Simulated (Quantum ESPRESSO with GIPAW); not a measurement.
# Y₂SiO₅: which site gives which ⁸⁹Y line

Y₂SiO₅ (space group P2₁/c, No. 14). GIPAW with PBEsol, as programmed for Quantum ESPRESSO, gave the shielding tensors, with the atoms as given. No reference is used here: the axis counts from the most shielded site, Y(2). The spectrum is drawn from the tensors for spinning at 8 kHz in 11.7 T, with lines 1.9 ppm wide; couplings between nuclei are left out.

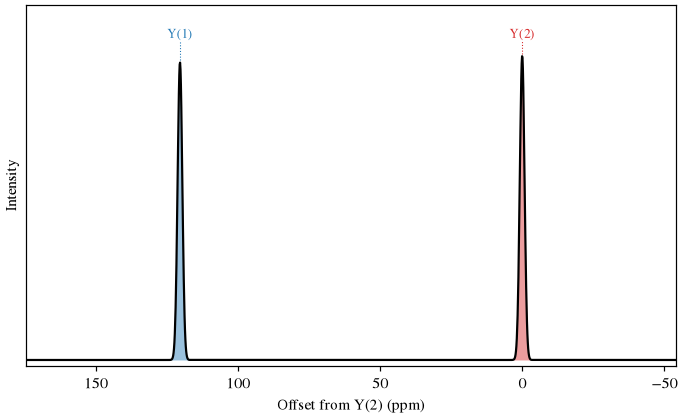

```
site                 neighbours  atoms in the computed cell  offset (ppm)
Y(1)  seven O at 2.22 to 2.51 Å                           4         120.4
Y(2)  eight O at 2.24 to 2.64 Å                           4           0.0
```

Each line's area counts the atoms of its site, here 1 : 1 from left to right. The scale runs to the left, so the line farthest to the right belongs to the most shielded site, Y(2). Spinning sidebands, none over 3 % of the strongest line, lie outside the window.

Cost of the run (Quantum ESPRESSO's gipaw.x, NMR shieldings, PBEsol, Y2SiO5, 32 atoms, k-mesh 2×2×2, cutoff 55 Ry): 15 min of wall time on 8 MPI ranks of Arm Neoverse V2, shared host. The earlier runs whose files it reads are not counted.

[This study's Quantum ESPRESSO runs used a patched development version (8.0dev).]
